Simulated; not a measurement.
# H_O (+2) in a 80-atom cell of Al2O3 (R-3c)

Aim: the structure, spin and electronic states of H_O in Al2O3 (R-3c) with charge +2. The model is a cell of 80 host atoms with 1 O taken out and 1 H put in.

Calculated with an electronic-structure code; plane-wave PAW DFT, PBEsol; relaxation and single points of a defect supercell at fixed charge in a uniform background.

## Step 1: The starting structure

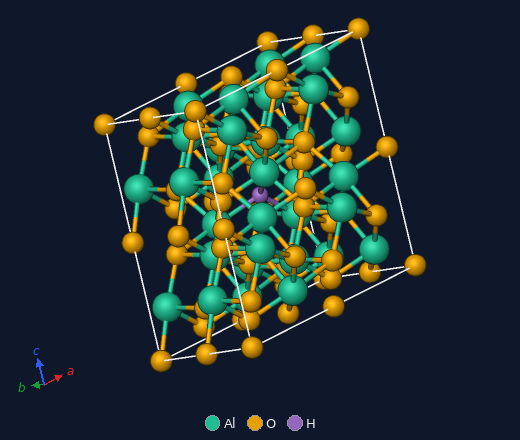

Start, viewed slightly off an axis; aluminium teal, oxygen orange, hydrogen purple. Bonds to atoms that aren't drawn are left out. Some periodic images of atoms are drawn too.

The cell holds 80 atoms: 32 Al, 47 O and 1 H. Cell: a = 10.280 Å, b = 10.280 Å, c = 10.280 Å, α = 55.3°, β = 55.3°, γ = 55.3°. It derives from Al2O3 (space group R-3c). Nearest the centre at fractional (0.625, 0.278, 0.472): H49 at 0.00 Å, Al41 at 1.86 Å, Al2 at 1.86 Å, Al54 at 1.97 Å, Al53 at 1.97 Å, O16 at 2.53 Å, O80 at 2.53 Å, O58 at 2.62 Å. The cell carries charge +2.

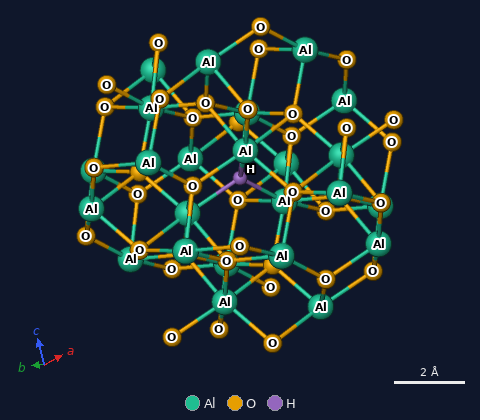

The atoms within 5 Å of the centre.

Known beforehand: the electronic dielectric constant, (3.30, 3.30, 3.26), and the static one, (9.72, 9.72, 11.81), computed on the host (DFPT, PBEsol).

The cell's shortest repeat is 9.5 Å.

The run is spin-polarised, with the moment locked to 1 μB.

## Step 2: Geometry, PBEsol

Each atom starts 0.05 Å or so off its site in a random direction: a symmetric start keeps its symmetry, and would miss off-centre moves and Jahn–Teller distortions. Forces are taken at one point at (¼, ¼, ¼). The cell holds 2 electrons fewer than the neutral one, with a uniform background that keeps it neutral on the whole. The electron count is odd, so at least one spin is unpaired; this run locks the moment at 1 μB.

The input, qp2_M1.relax/input.yaml:

```yaml
crystal:
  lattice:
    - [4.77386743, 2.75619364, 8.67653806]
    - [-4.77386743, 2.75619364, 8.67653806]
    - [0.0, -5.51238729, 8.67653806]
  atoms:
    - { symbol: Al, position: [0.32396044, 0.32396044, 0.32396044] }
    - { symbol: Al, position: [0.42603956, 0.42603956, 0.42603956] }
    - { symbol: Al, position: [0.07396044, 0.07396044, 0.07396044] }
    - { symbol: Al, position: [0.17603956, 0.17603956, 0.17603956] }
    - { symbol: O, position: [0.22207012, 0.02792988, 0.375] }
    - { symbol: O, position: [0.47207012, 0.125, 0.27792988] }
    - { symbol: O, position: [0.02792988, 0.375, 0.22207012] }
    - { symbol: O, position: [0.375, 0.22207012, 0.02792988] }
    - { symbol: O, position: [0.125, 0.27792988, 0.47207012] }
    - { symbol: O, position: [0.27792988, 0.47207012, 0.125] }
    - { symbol: Al, position: [0.32396044, 0.32396044, 0.82396044] }
    - { symbol: Al, position: [0.42603956, 0.42603956, 0.92603956] }
    - { symbol: Al, position: [0.07396044, 0.07396044, 0.57396044] }
    - { symbol: Al, position: [0.17603956, 0.17603956, 0.67603956] }
    - { symbol: O, position: [0.22207012, 0.02792988, 0.875] }
    - { symbol: O, position: [0.47207012, 0.125, 0.77792988] }
    - { symbol: O, position: [0.02792988, 0.375, 0.72207012] }
    - { symbol: O, position: [0.375, 0.22207012, 0.52792988] }
    - { symbol: O, position: [0.125, 0.27792988, 0.97207012] }
    - { symbol: O, position: [0.27792988, 0.47207012, 0.625] }
    - { symbol: Al, position: [0.32396044, 0.82396044, 0.32396044] }
    - { symbol: Al, position: [0.42603956, 0.92603956, 0.42603956] }
    - { symbol: Al, position: [0.07396044, 0.57396044, 0.07396044] }
    - { symbol: Al, position: [0.17603956, 0.67603956, 0.17603956] }
    - { symbol: O, position: [0.22207012, 0.52792988, 0.375] }
    - { symbol: O, position: [0.47207012, 0.625, 0.27792988] }
    - { symbol: O, position: [0.02792988, 0.875, 0.22207012] }
    - { symbol: O, position: [0.375, 0.72207012, 0.02792988] }
    - { symbol: O, position: [0.125, 0.77792988, 0.47207012] }
    - { symbol: O, position: [0.27792988, 0.97207012, 0.125] }
    - { symbol: Al, position: [0.32396044, 0.82396044, 0.82396044] }
    - { symbol: Al, position: [0.42603956, 0.92603956, 0.92603956] }
    - { symbol: Al, position: [0.07396044, 0.57396044, 0.57396044] }
    - { symbol: Al, position: [0.17603956, 0.67603956, 0.67603956] }
    - { symbol: O, position: [0.22207012, 0.52792988, 0.875] }
    - { symbol: O, position: [0.47207012, 0.625, 0.77792988] }
    - { symbol: O, position: [0.02792988, 0.875, 0.72207012] }
    - { symbol: O, position: [0.375, 0.72207012, 0.52792988] }
    - { symbol: O, position: [0.125, 0.77792988, 0.97207012] }
    - { symbol: O, position: [0.27792988, 0.97207012, 0.625] }
    - { symbol: Al, position: [0.82396044, 0.32396044, 0.32396044] }
    - { symbol: Al, position: [0.92603956, 0.42603956, 0.42603956] }
    - { symbol: Al, position: [0.57396044, 0.07396044, 0.07396044] }
    - { symbol: Al, position: [0.67603956, 0.17603956, 0.17603956] }
    - { symbol: O, position: [0.72207012, 0.02792988, 0.375] }
    - { symbol: O, position: [0.97207012, 0.125, 0.27792988] }
    - { symbol: O, position: [0.52792988, 0.375, 0.22207012] }
    - { symbol: O, position: [0.875, 0.22207012, 0.02792988] }
    - { symbol: H, position: [0.625, 0.27792988, 0.47207012] }
    - { symbol: O, position: [0.77792988, 0.47207012, 0.125] }
    - { symbol: Al, position: [0.82396044, 0.32396044, 0.82396044] }
    - { symbol: Al, position: [0.92603956, 0.42603956, 0.92603956] }
    - { symbol: Al, position: [0.57396044, 0.07396044, 0.57396044] }
    - { symbol: Al, position: [0.67603956, 0.17603956, 0.67603956] }
    - { symbol: O, position: [0.72207012, 0.02792988, 0.875] }
    - { symbol: O, position: [0.97207012, 0.125, 0.77792988] }
    - { symbol: O, position: [0.52792988, 0.375, 0.72207012] }
    - { symbol: O, position: [0.875, 0.22207012, 0.52792988] }
    - { symbol: O, position: [0.625, 0.27792988, 0.97207012] }
    - { symbol: O, position: [0.77792988, 0.47207012, 0.625] }
    - { symbol: Al, position: [0.82396044, 0.82396044, 0.32396044] }
    - { symbol: Al, position: [0.92603956, 0.92603956, 0.42603956] }
    - { symbol: Al, position: [0.57396044, 0.57396044, 0.07396044] }
    - { symbol: Al, position: [0.67603956, 0.67603956, 0.17603956] }
    - { symbol: O, position: [0.72207012, 0.52792988, 0.375] }
    - { symbol: O, position: [0.97207012, 0.625, 0.27792988] }
    - { symbol: O, position: [0.52792988, 0.875, 0.22207012] }
    - { symbol: O, position: [0.875, 0.72207012, 0.02792988] }
    - { symbol: O, position: [0.625, 0.77792988, 0.47207012] }
    - { symbol: O, position: [0.77792988, 0.97207012, 0.125] }
    - { symbol: Al, position: [0.82396044, 0.82396044, 0.82396044] }
    - { symbol: Al, position: [0.92603956, 0.92603956, 0.92603956] }
    - { symbol: Al, position: [0.57396044, 0.57396044, 0.57396044] }
    - { symbol: Al, position: [0.67603956, 0.67603956, 0.67603956] }
    - { symbol: O, position: [0.72207012, 0.52792988, 0.875] }
    - { symbol: O, position: [0.97207012, 0.625, 0.77792988] }
    - { symbol: O, position: [0.52792988, 0.875, 0.72207012] }
    - { symbol: O, position: [0.875, 0.72207012, 0.52792988] }
    - { symbol: O, position: [0.625, 0.77792988, 0.97207012] }
    - { symbol: O, position: [0.77792988, 0.97207012, 0.625] }
  host:
    repeats: [2, 2, 2]
    atoms:
      - { symbol: Al, position: [0.64792089, 0.64792089, 0.64792089] }
      - { symbol: Al, position: [0.85207911, 0.85207911, 0.85207911] }
      # ... 8 more atoms of the perfect host
total_charge: 2
basis:
  ecutwfc: 420
  xc_grid: 2
hamiltonian:
  xc: pbesol
kpoints:
  mp_grid: { grid: [1, 1, 1], shift: [0.25, 0.25, 0.25] }
magnetization:
  spin_polarized: true
  initial_magnetization: 1
  spin_locking: { lock_magnetization: hard }
scf:
  occupations: { method: fixed }
  max_iter: 60
output:
  forces: true
  charged_corrections:
    epsilon: [3.3, 3.3, 3.26]
    static_epsilon: [9.72, 9.72, 11.81]
    defect_position: [0.625, 0.278073, 0.471927]
relax:
  f_tol: 0.02
  max_steps: 80
  random_displacement: { amplitude: 0.05, seed: 3380 }
checkpoint:
  write: "../qp2_M1.relax.run"
  compress: false
  write_wavefunctions: true
  write_every: 100000
```

Launch:

```bash
$ dft run input.yaml --threads 8 --pin off --max-ram 22609MiB --backend cpu --events-out ev --progress --plain --runs-dir out
```

Numbers of over 12 decimals in the logs are rounded to 6 here.

What it wrote:

```text
[... repeated set-up lines and file paths are left out, and long positions are rounded to six places ...]
Engine: dft, aarch64-unknown-linux-gnu
Pseudopotentials: kind: paw
Pseudopotential: Al, paw, valence charge 3, recommended cutoff 420 eV (normal), Al.paw
Pseudopotential: O, paw, valence charge 6, recommended cutoff 420 eV (normal), O.paw
Pseudopotential: H, paw, valence charge 1, recommended cutoff 420 eV (normal), H.paw
Functional definition: PBEsol
  exchange = pbesol_x
  correlation = pbesol_c
Crystal: 80 atoms, lattice volume = 684.980 Å³
Basis set: ecut = 420 eV, 13367 PW (Γ), exchange–correlation on 144×144×144 points (8 copies of the dense FFT grid, shifted against one another)
Bands: 269, of which v1, the nominal top of the filled ones, is band 189 counted from 1 (188 counted from 0)
Symmetry: 1 space group operations
k-points: 1
Non-local potential: Al, projectors of the file, l = 0: 2, l = 1: 2, l = 2: 1
Non-local potential: O, projectors of the file, l = 0: 2, l = 1: 2, l = 2: 1
Non-local potential: H, projectors of the file, l = 0: 2, l = 1: 1
PAW form: soft (Blöchl's): semilocal exchange-correlation on the pseudo side does not see the compensation charge
PAW frozen core: Al, regenerated for the run's functional, and the local potential with it (the file was generated under x = pbe(κ = 0.804, μ = 0.219515), c = pbe(β = 0.066725))
PAW frozen core: O, regenerated for the run's functional, and the local potential with it (the file was generated under x = pbe(κ = 0.804, μ = 0.219515), c = pbe(β = 0.066725))
PAW one-centre angular grid: Al, 110 points (default); XC on 64 Gauss nodes
PAW one-centre angular grid: O, 110 points (default); XC on 64 Gauss nodes
PAW one-centre angular grid: H, 110 points (default); XC on 64 Gauss nodes
Initial density: superposition of atomic densities (chi_scale 0.1, normalization cell, long waves kept (reshape's long-wave potential 0.25 eV rms))
Starting moments: Σ|m| = 1 μB on 80 of 80 sites
Initial wavefunctions: pseudopotential atomic-orbital guess
Functional: x = pbesol(κ = 0.804, μ = 0.123457), c = pbesol(β = 0.046)
SCF iter   1: F=—  HF=-43328.666194 eV  |F-HF|=—  |Δ(HF+E_count)|=         —  Δρ=6.25e-2 (↑6.25e-2 ↓6.15e-2)  dr2=1.01e2  dr2_m=1.22e-1  M=1.000 μB ∫|m|=1.006 μB  β_m=0.30  ethr=3.10e-3  ⟨swp⟩=5.0  Hψ=1656  notcnv=0  defer=156
preconditioner: auto → Resta (q_TF=auto, 2.470 Å⁻¹)  ε∞=3.3  [insulator: Δε(μ)=0.038 eV  Ē_g=18.153 eV  n_scr=174 (ndim 8)  ℏωp=27.5 eV  f_vac=0.000  ε∞_Penn≈3.3]
spin=Collinear: Resta preconditioning applied to the charge; magnetization (m = ρ↑ − ρ↓) channel mixes plain (no charge-response kernel on spin).
SCF iter   2: F=—  HF=-43304.972722 eV  |F-HF|=—  |Δ(HF+E_count)|=    2.37e1  Δρ=3.03e-2 (↑3.00e-2 ↓3.03e-2)  dr2=2.49e1  dr2_m=1.01e-1  M=1.000 μB ∫|m|=1.026 μB  β_m=0.42  ethr=3.10e-3  ⟨swp⟩=2.0  Hψ=916  notcnv=0  defer=152
SCF iter   3: F=—  HF=-43298.917723 eV  |F-HF|=—  |Δ(HF+E_count)|=    6.05e0  Δρ=2.26e-2 (↑1.41e-2 ↓2.26e-2)  dr2=6.56e0  dr2_m=3.62e-1  M=1.000 μB ∫|m|=1.098 μB  β_m=0.45  ethr=3.10e-3  ⟨swp⟩=2.5  Hψ=848  notcnv=0  defer=155
SCF iter   4: F=—  HF=-43298.111637 eV  |F-HF|=—  |Δ(HF+E_count)|=   8.06e-1  Δρ=1.18e-2 (↑8.84e-3 ↓1.18e-2)  dr2=1.78e0  dr2_m=7.24e-2  M=1.000 μB ∫|m|=1.076 μB  β_m=0.53  ethr=1.74e-3  ⟨swp⟩=2.0  Hψ=526  notcnv=0  defer=156
SCF iter   5: F=—  HF=-43298.171285 eV  |F-HF|=—  |Δ(HF+E_count)|=   5.96e-2  Δρ=1.81e-2 (↑4.71e-3 ↓1.81e-2)  dr2=4.02e0  dr2_m=3.75e-1  M=1.000 μB ∫|m|=1.137 μB  β_m=0.39  ethr=4.72e-4  ⟨swp⟩=2.5  Hψ=762  notcnv=0  defer=157  recentre
SCF iter   6: F=—  HF=-43297.857017 eV  |F-HF|=—  |Δ(HF+E_count)|=   3.14e-1  Δρ=4.46e-3 (↑1.45e-3 ↓4.46e-3)  dr2=2.13e-1  dr2_m=2.48e-2  M=1.000 μB ∫|m|=1.076 μB  β_m=0.36  ethr=4.72e-4  ⟨swp⟩=2.0  Hψ=577  notcnv=0  defer=156
SCF iter   7: F=—  HF=-43297.842196 eV  |F-HF|=—  |Δ(HF+E_count)|=   1.48e-2  Δρ=2.80e-3 (↑8.32e-4 ↓2.80e-3)  dr2=6.51e-2  dr2_m=1.34e-2  M=1.000 μB ∫|m|=1.078 μB  β_m=0.68  ethr=5.65e-5  ⟨swp⟩=2.0  Hψ=391  notcnv=0  defer=156
SCF iter   8: F=—  HF=-43297.841815 eV  |F-HF|=—  |Δ(HF+E_count)|=   3.81e-4  Δρ=1.58e-3 (↑4.68e-4 ↓1.58e-3)  dr2=2.67e-2  dr2_m=3.33e-3  M=1.000 μB ∫|m|=1.083 μB  β_m=0.65  ethr=1.73e-5  ⟨swp⟩=2.5  Hψ=681  notcnv=0  defer=157
SCF iter   9: F=—  HF=-43297.840000 eV  |F-HF|=—  |Δ(HF+E_count)|=   1.82e-3  Δρ=9.34e-4 (↑2.51e-4 ↓9.34e-4)  dr2=7.12e-3  dr2_m=1.15e-3  M=1.000 μB ∫|m|=1.084 μB  β_m=0.56  ethr=7.08e-6  ⟨swp⟩=2.5  Hψ=697  notcnv=0  defer=157
SCF iter  10: F=—  HF=-43297.840006 eV  |F-HF|=—  |Δ(HF+E_count)|=   5.92e-6  Δρ=4.52e-4 (↑1.35e-4 ↓4.52e-4)  dr2=2.08e-3  dr2_m=2.78e-4  M=1.000 μB ∫|m|=1.084 μB  β_m=0.50  ethr=1.89e-6  ⟨swp⟩=2.0  Hψ=544  notcnv=0  defer=152
SCF iter  11: F=—  HF=-43297.839911 eV  |F-HF|=—  |Δ(HF+E_count)|=   9.51e-5  Δρ=4.02e-4 (↑6.52e-5 ↓4.02e-4)  dr2=1.28e-3  dr2_m=2.49e-4  M=1.000 μB ∫|m|=1.084 μB  β_m=0.56  ethr=5.53e-7  ⟨swp⟩=3.0  Hψ=696  notcnv=0  defer=153
SCF iter  12: F=—  HF=-43297.839898 eV  |F-HF|=—  |Δ(HF+E_count)|=   1.30e-5  Δρ=2.22e-4 (↑4.27e-5 ↓2.22e-4)  dr2=5.29e-4  dr2_m=6.69e-5  M=1.000 μB ∫|m|=1.085 μB  β_m=0.44  ethr=3.40e-7  ⟨swp⟩=1.5  Hψ=387  notcnv=0  defer=153
[...]
greatest PAW one-centre occupation: 0.859 electrons in one spin orbital (limit 2), on the O atom at site 26 (counted from 0), in its partial waves of l = 0
relax step   1: F+E_penalty+E_count = -43297.83986505 eV  Δ(F+E_penalty+E_count) = +0.000e0 eV  max|allowed force component| = 2.907e0 eV/Å  Δτ_max = 0.0000 Å  (17 SCF iters, dr2 threshold 1.00e-5 eV, accepted)
[...]
relax step   2: F+E_penalty+E_count = -43299.62998215 eV  Δ(F+E_penalty+E_count) = -1.790e0 eV  max|allowed force component| = 1.387e0 eV/Å  Δτ_max = 0.0912 Å  (10 SCF iters, dr2 threshold 1.00e-4 eV, accepted)
relax step   3: F+E_penalty+E_count = -43300.45469283 eV  Δ(F+E_penalty+E_count) = -8.247e-1 eV  max|allowed force component| = 1.921e-1 eV/Å  Δτ_max = 0.0729 Å  (10 SCF iters, dr2 threshold 1.00e-4 eV, accepted)
relax step   4: F+E_penalty+E_count = -43300.47424578 eV  Δ(F+E_penalty+E_count) = -1.955e-2 eV  max|allowed force component| = 6.285e-2 eV/Å  Δτ_max = 0.0164 Å  (8 SCF iters, dr2 threshold 2.31e-6 eV, accepted)
relax step   5: F+E_penalty+E_count = -43300.47331361 eV  Δ(F+E_penalty+E_count) = +9.322e-4 eV  max|allowed force component| = 1.030e-1 eV/Å  Δτ_max = 0.0338 Å  (9 SCF iters, rejected (line search))
[...]
relax step   6: F+E_penalty+E_count = -43300.47688756 eV  Δ(F+E_penalty+E_count) = -2.642e-3 eV  max|allowed force component| = 1.753e-2 eV/Å  Δτ_max = 0.0134 Å  (9 SCF iters, accepted)
NSCF: frozen V_eff on 1 k-points
the band table was solved once a step of the walk had ended and its energy, with any forces and stress, was formed, with the checks that follow a solve (2807 applications of the Hamiltonian). They found nothing against the state; [...]
SCF converged after 9 iterations
Stability checked in part: among states of this total moment the steps that led to this state did not find it unstable. No probe was made; neither looks for a lower state of another moment (fixed_total_moment; see scf.lower_state_search)
Magnetization: 1.0000 μB (189.0000 up, 188.0000 down)
Absolute magnetization: 1.1080 μB (∫|ρ↑−ρ↓|, with the PAW one-centre terms)
Spin contamination: 0.0003 ħ² per cell (⟨S²⟩ above its minimum at these occupations)
Per-site moments (μB) at R_I (Å): [(-0.000184926, 0.761830), (-6.616455288747563e-5, 0.759834), (-0.000140938, 0.766431), [... 77 left out ...]
Free energy (F): -43300.476888 eV
Harris-Foulkes:  -43300.476888 eV  (|F-HF|=2.20e-9)
Internal energy: -43300.476888 eV  (E = F + TS)
E sigma→0 (E₀):  -43300.476888 eV
Fermi energy:    7.348812 (↑ 7.326081, ↓ 7.348812) eV
--- Per-component energies (eV) ---
  E_band       = 412.524549
  E_kinetic    = 9222.553338
  E_local      = -15795.764974  (includes V_loc(G=0)·N_el)
  E_nonlocal   = 2560.272716
  E_hartree    = 5838.854957
  E_xc         = -4759.326173
  E_vxc        = -5428.463781  (∫ρ·V_xc dr)
  E_paw        = -21737.506257  (= ΣΔE_a)
  E_vpaw       = -1823.899871  (= ΣTr[D̂ρ^β])
  E_aug_tail   = 0.117104  (compensation charges beyond the density's cutoff)
  E_ewald      = -18631.948579
  E_core_change = 2.270981  (= ΣΔE_core)
  E_smearing   = -0.000000  (= −TS)
  E_closure    = -0.000000  (closes the sum)
  E_deformation_potential = 36.962742  (in the stress; not in F)
  Σ components = -43300.476888   (vs F -43300.476888, Δ=0.00e0)
--- Forces (eV/Å), atoms counted from 1 ---
  atom   1  Al     0.01592561    -0.00254524     0.01215659
  atom   2  Al     0.00920937    -0.00706638    -0.00007022
  [... 13 atoms left out ...]
  atom  16  O      0.00822498    -0.00090885     0.00254182
  [... 1 atom left out ...]
  atom  18  O     -0.00983065     0.01016185    -0.00985239
  [... 22 atoms left out ...]
  atom  41  Al     0.00147683    -0.00488276    -0.00578663
  [... 7 atoms left out ...]
  atom  49  H      0.00245167     0.00270109     0.00206136
  [... 3 atoms left out ...]
  atom  53  Al    -0.01452176     0.00209491    -0.00340723
  atom  54  Al    -0.01535261    -0.00976354     0.00408289
  [... 3 atoms left out ...]
  atom  58  O      0.00698828    -0.00160508     0.00118753
  [... 6 atoms left out ...]
  atom  65  O      0.00797194     0.00287254     0.00170768
  [... 14 atoms left out ...]
  atom  80  O      0.01106000     0.00346871     0.00173703
  max |Σ_I F_I| component: 7.91e-6 eV/Å
--- Charged-cell corrections in eV (Makov–Payne, q = +2.000 e, ε = [9.720, 9.720, 11.810]) ---
  F (periodic)     = -43300.476888  (uncorrected; the corrections below are reported, never added to it)
  E_corr1          = +0.909765  (monopole, q²α_M/2ε̄L, of the cell on which ε is isotropic)
  F Makov-Payne    = -43299.567123  (F + E_corr1; no measured alignment; for a localised charge, not one spread in a band: unchecked)
  no potential alignment in this run, which stands beside a crystal: run the host's input off dft write-host-input, and read the two finished runs by dft place-levels (neither reads a slab, a wire or a sheet, whose cell leaves a vacuum)
--- Band table (eV) ---
  k-point 0 ↑: bands = ["-11.6052", "-11.0945", "-10.6948", "-10.6436", [... 261 left out ...] "20.3513", "20.4258", "20.4709", "20.6037"]
  k-point 0 ↓: bands = ["-11.5786", "-11.0679", "-10.6677", "-10.6166", [... 261 left out ...] "20.3604", "20.4334", "20.4814", "20.6124"]
--- Relaxed structure (6 steps of the walk, 5 accepted, 0 SCFs on fresh bases) ---
  F+E_penalty+E_count = -43300.47688756 eV   max|allowed force component| = 1.753e-2 eV/Å
  atoms:
    - { symbol: Al, position: [0.323328, 0.322677, 0.322539] }
    - { symbol: Al, position: [0.416258, 0.432780, 0.421899] }
    [... 13 atoms left out ...]
    - { symbol: O, position: [0.476525, 0.127328, 0.769815] }
    [... 1 atom left out ...]
    - { symbol: O, position: [0.378188, 0.222795, 0.526639] }
    [... 22 atoms left out ...]
    - { symbol: Al, position: [0.834203, 0.327378, 0.316782] }
    [... 7 atoms left out ...]
    - { symbol: H, position: [0.625322, 0.288593, 0.460698] }
    [... 3 atoms left out ...]
    - { symbol: Al, position: [0.570672, 0.063627, 0.579710] }
    - { symbol: Al, position: [0.679987, 0.169627, 0.685506] }
    [... 3 atoms left out ...]
    - { symbol: O, position: [0.872248, 0.222922, 0.526578] }
    [... 6 atoms left out ...]
    - { symbol: O, position: [0.722451, 0.526130, 0.374051] }
    [... 14 atoms left out ...]
    - { symbol: O, position: [0.774019, 0.979399, 0.622058] }
```

The job ended after 81 s (8 threads of Arm Neoverse V2, shared host; peak memory 2.3 GiB).

(Continued in part 2 of 2.)

[Logs are printed without paths, hosts, clocks, repeated set-up lines and the standing remarks that a program may print on its own settings, such as how far it seeks lower states.]

[Hosts, paths, dates, database ids (printed as entryN), source tags and the programs' standing remarks are cut or masked in the printed files.]

[A defect's name tells the site on which it was built; relaxed atoms can leave that site.]

[For some hosts the program warned that the k-mesh of the response run may be too coarse for force constants and the static dielectric constant; such warnings are not shown here.]
